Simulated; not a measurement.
# YAu (Pm-3m): relaxation of the ions in Python

Where do the atoms of YAu (Pm-3m) settle in the given cell? A script is to give a relaxation of the ions; the system is YAu (Pm-3m).

Program: an electronic-structure code through its Python package. Level of theory: DFT PBEsol, plane waves, PAW. These are calculated values, not measurements.

## (1) The system

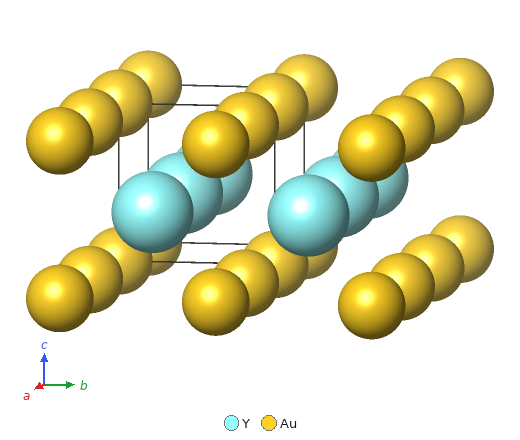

The starting structure, viewed slightly off an axis; yttrium teal, gold amber. 3×2×1 cells are drawn. Atoms on cell faces are repeated.

No structure file is read: the coordinates are typed or built in the script.

## (2) The code

File run_relax.py:

```python
"""Ionic relaxation of YAu."""

import dft as az
from ase import Atoms
from ase.neighborlist import neighbor_list
import matplotlib.pyplot as plt
import numpy as np

ECUT = 550
FUNCTIONAL = "pbesol"
K_DENSITY = 2.6
FILLING = "fermi_dirac"


def main() -> None:
    cell = (
        az.Lattice.of((3.559, 0.0, 0.0), (0.0, 3.559, 0.0), (0.0, 0.0, 3.559))
        .atom("Y", (0.5, 0.5, 0.5))
        .atom("Au", (0.0, 0.0, 0.0))
    )
    # push one atom off its site

    calculation = cell.move(0, to=(0.514049, 0.5, 0.5)).calculation()
    calculation = calculation.basis(ECUT)
    calculation = calculation.functional(FUNCTIONAL)
    calculation = calculation.kpoints(density=K_DENSITY)
    calculation = calculation.pseudopotentials("paw")
    calculation = calculation.occupations(FILLING, width=50 * az.meV).relax(max_steps=40)
    calculation = calculation.density_of_states(energy_step=0.1, projected=True)
    steps = []


    def follow(event):
        if event["event"] != "relax_step":
            return
        row = event["data"]
        steps.append(row)
        print(f"step {row['step']:3d}  E = {row['lagrangian_ev']:.5f} eV  largest force component = {row['allowed_force_max_ev_ang']:.4f} eV/A")


    res = calculation.session().plan(threads=1).execute(on_event=follow)
    summary = res.report

    first, last = steps[0], steps[-1]
    symbols = [site.symbol for site in res.lattice.sites]
    print(f"energy gained {first['lagrangian_ev'] - last['lagrangian_ev']:.4f} eV in {len(steps) - 1} steps")

    final = Atoms(symbols, positions=last["positions_ang"], cell=res.lattice.cell_ang, pbc=True)
    i, j, d = neighbor_list("ijd", final, 4.5)
    print("neighbours within 1.2 times the shortest distance of each atom (A)")
    for atom in range(len(final)):
        near = [m for m in np.argsort(d) if i[m] == atom]
        shell = [m for m in near if d[m] < 1.2 * d[near[0]]]
        print(f"{symbols[atom]}{atom} ({len(shell)}):", ", ".join(f"{symbols[j[m]]} {d[m]:.3f}" for m in shell))

    print("relaxed fractional positions")
    for site in res.lattice.sites:
        print(f"  {site.symbol:2s}", " ".join(f"{v % 1:8.5f}" for v in np.round(site.position_frac, 5)))

    moved = np.linalg.norm(np.array(last["positions_ang"]) - np.array(first["positions_ang"]), axis=1)
    print("displacement by atom (A):", " ".join(f"{s}:{d:.3f}" for s, d in zip(symbols, moved)))

    fig, (top, bottom) = plt.subplots(2, 1, sharex=True, figsize=(4.5, 4))
    top.plot([s["lagrangian_ev"] - last["lagrangian_ev"] for s in steps], "o-")
    top.set_ylabel("E - E(final) (eV)")
    bottom.semilogy([max(s["allowed_force_max_ev_ang"], 1e-6) for s in steps], "s-")
    bottom.set(xlabel="step", ylabel="largest force (eV/A)")
    fig.tight_layout()
    fig.savefig("relax.png", dpi=100)

    print(f"free energy      {summary['free_energy_ev']:.5f} eV")
    print(f"per atom         {summary['free_energy_ev'] / len(res.lattice.sites):.5f} eV")
    print(f"SCF iterations   {summary['n_iterations']}  (converged: {summary['converged']})")

    # first and second moments of the projected d states
    dos = res.density_of_states()
    energy = np.asarray(dos.energies_ev) - dos.fermi_ev
    window = (energy > -10) & (energy < 3)
    for index, site in enumerate(res.projected_density_of_states().sites):
        for shell in site.shells:
            if shell.l == 2:
                g = sum(np.sum(part.g_bin_mean_per_ev, axis=0) for part in shell.curves)[window]
                if g.sum() > 1e-6:
                    centre = (g * energy[window]).sum() / g.sum()
                    width = np.sqrt((g * (energy[window] - centre) ** 2).sum() / g.sum())
                    print(f"site {index} {site.species} {shell.label}: centre {centre:.3f} eV, rms width {width:.3f} eV")


if __name__ == "__main__":
    main()
```

## (3) Running it

The run is started by

```
> python run_relax.py
```

What it wrote:

```text
step   1  E = -16803.95806 eV  largest force component = 0.1204 eV/A
step   2  E = -16803.96107 eV  largest force component = 0.0013 eV/A
step   3  E = -16803.96107 eV  largest force component = 0.0013 eV/A
energy gained 0.0030 eV in 2 steps
neighbours within 1.2 times the shortest distance of each atom (A)
Y0 (14): Au 3.082, Au 3.082, Au 3.082, Au 3.082, Au 3.082, Au 3.082, Au 3.082, Au 3.082, Y 3.559, Y 3.559, Y 3.559, Y 3.559, Y 3.559, Y 3.559
Au1 (14): Y 3.082, Y 3.082, Y 3.082, Y 3.082, Y 3.082, Y 3.082, Y 3.082, Y 3.082, Au 3.559, Au 3.559, Au 3.559, Au 3.559, Au 3.559, Au 3.559
relaxed fractional positions
  Y   0.50710  0.50000  0.50000
  Au  0.00695  0.00000  0.00000
displacement by atom (A): Y:0.025 Au:0.025
free energy      -16803.96107 eV
per atom         -8401.98053 eV
SCF iterations   2  (converged: True)
site 0 Y 4D: centre 0.144 eV, rms width 2.345 eV
site 1 Au 5D: centre -4.310 eV, rms width 1.188 eV
```

Run time: 12 s. Hardware: 1 thread of Arm Neoverse N1, shared host; peak memory 0.46 GiB.

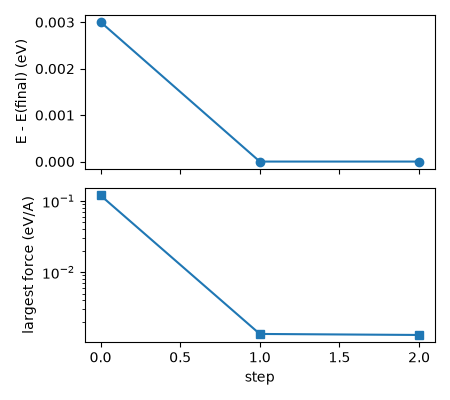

The script's own figure, relax.png.

## (4) Size and end state of the run

From the engine's report, whether the script printed it or not:

```tsv
item	value
SCF cycles in all	13
k-points solved	18
plane waves	1357
bands	19
valence electrons	30
free energy (eV)	-16803.96107
Fermi level (eV)	14.802
lowest empty less highest filled level on the mesh, by band count (eV)	-2.071
```

## (5) The relaxation, step by step

The steps of the relaxation:

```
step  E - E(step 1) (eV/cell)  largest force component (eV/Å)
   1                   0.0000                          0.1204
   2                  -0.0030                          0.0013
   3                  -0.0030                          0.0013
```

Step 1 is the start.

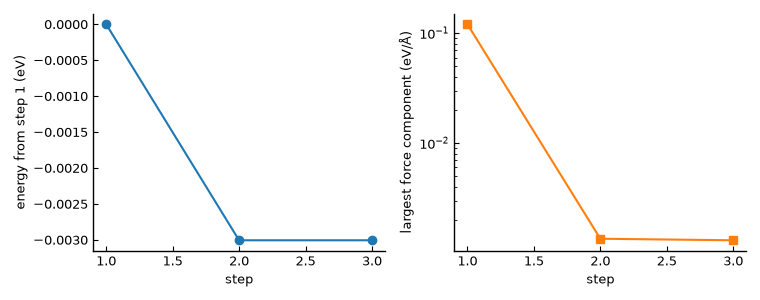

Energy and largest force along the relaxation.

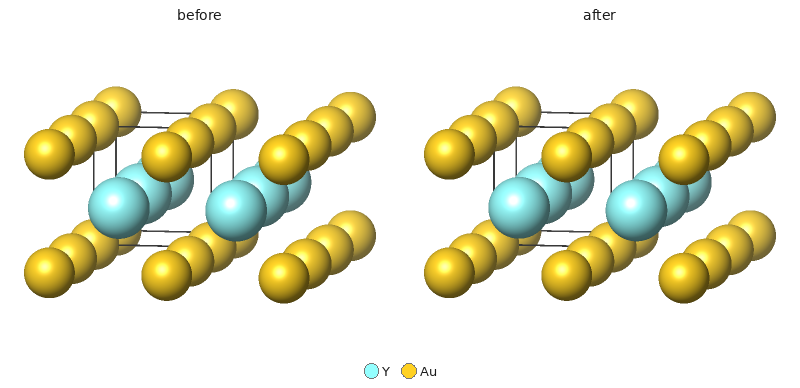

Before and after, at one scale. The change is too small to see at this scale.

## (6) Density of states

From dos.tsv among the run's results, states per cell in windows of 2 eV from the Fermi level (on a coarse mesh the curve is spiky, and it ends where the bands solved end):

```tsv
from	to	states
-10	-8	0.00
-8	-6	0.23
-6	-4	9.45
-4	-2	2.32
-2	0	1.89
0	2	3.48
2	4	3.23
4	6	1.41
```

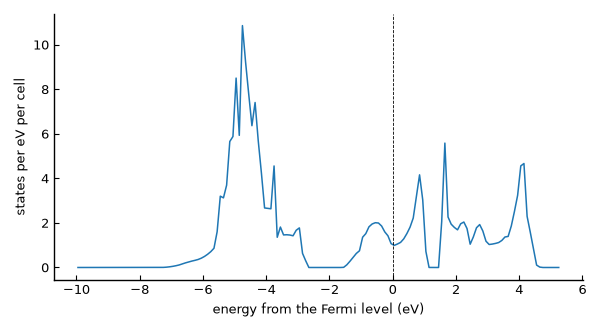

Density of states.

## (7) Again, from the shell

Run from a file, the same calculation prints its log.

File input.yaml:

```yaml
crystal:
  lattice:
    - [3.559, 0.0, 0.0]
    - [0.0, 3.559, 0.0]
    - [0.0, 0.0, 3.559]
  atoms:
    - { symbol: "Y", position: [0.514049, 0.5, 0.5] }
    - { symbol: Au, position: [0.0, 0.0, 0.0] }
basis:
  ecutwfc: 550.0
kpoints:
  mp_grid: { kspacing: 0.3846153846154 }
hamiltonian:
  xc: pbesol
  pseudopotentials: { kind: paw }
scf:
  occupations: { method: fermi_dirac, width: 0.05 }
relax:
  max_steps: 40
output:
  dos: { de: 0.1, projected: true }
```

The run is started by

```
> dft run input.yaml --threads 1 --pin off --max-ram 3072MiB --backend cpu --events-out ev --progress --plain --runs-dir out
```

What it wrote, shortened:

```text
Warning: RAYON_NUM_THREADS=1 ignored (pool sized by the plan → 1); use --threads N
[...]
Pseudopotentials: kind: paw
Pseudopotential: Y, paw, valence charge 11, recommended cutoff 420 eV (normal), Y.paw
Pseudopotential: Au, paw, valence charge 19, recommended cutoff 420 eV (normal), Au.paw
Functional definition: PBEsol
[...]
Crystal: 2 atoms, lattice volume = 45.080 Å³
Basis set: ecut = 550 eV, 1357 PW (Γ), exchange–correlation on 60×60×60 points (8 copies of the dense FFT grid, shifted against one another)
Bands: 19, of which v1, the nominal top of the filled ones, is band 15 counted from 1 (14 counted from 0)
Symmetry: 8 space group operations
Space group: P4mm (ITA 99), of the structure as read, at distance tolerance 3.6e-5 Å
k-points: 18 of 125 (time reversal used)
[...]
NSCF: frozen V_eff on 18 k-points
[...]
SCF converged after 2 iterations
Free energy (F): -16803.961069 eV
[...]
E sigma→0 (E₀):  -16803.955245 eV
Entropy (-TS):   -0.011647 eV (-5.824 meV/atom)
Fermi energy:    14.801941 eV
[...]
--- Forces (eV/Å), atoms counted from 1 ---
  atom   1  Y     -0.00129464     0.00000000     0.00000000
  atom   2  Au     0.00131521    -0.00000000     0.00000000
[...]
--- Band table (eV; the first three rows and the last of 18) ---
  k-point 0: bands = ["-91.1480", "-42.5007", "-42.5007", "-42.5007", "-27.8907", "-7.7667", "-7.7667", "-7.7667", "7.4279", "9.3506", "9.3506", "10.5986", "10.5986", "10.5986", "15.9209", "15.9209", "19.5110", "19.5110", "19.5110"]
[...]
--- Relaxed structure (3 steps of the walk, 3 accepted, 0 SCFs on fresh bases) ---
  F+E_penalty+E_count = -16803.96106894 eV   max|allowed force component| = 1.305e-3 eV/Å
  atoms:
    - { symbol: Y, position: [0.5070974472953931, 0.5, 0.5] }
    - { symbol: Au, position: [0.0069515527046070105, 2.1138420469970892e-36, 0.0] }
```

Wall time 9.3 s (1 thread of Arm Neoverse N1, shared host); peak memory 0.34 GiB.

Script and command line differ by 0.000 meV in the energy.

## (8) Outcome

| quantity | value |
| --- | --- |
| free energy | -16803.9611 eV (-8401.9805 eV/atom) |
| moves of the relaxation | 1 |
| energy gained | 1.5 meV/atom |
| last largest force component | 0.0013 eV/Å |

**Reading.** After 1 move the largest shift is 0.025 Å. The script had first distorted the structure, so the gain undoes that, in part or whole. Caveats:
- The mesh is modest for a metal, so energies can be off by several to tens of meV an atom and pressures by half a GPa or more; differences at equal mesh fare better.
- Projections exist only for the shells that the potentials hold, some of them semicore, and samples at single energies can miss narrow peaks.
- Energies along a relaxation are free energies. A last row that repeats the one before re-solves the same geometry more tightly.
- Spin-orbit coupling, which matters for elements this heavy, is left out.
- The computed bands are complete only to about 2.7 eV above the Fermi level; beyond that the density of states is undercounted.
- A band centre counts only the states inside the window taken.
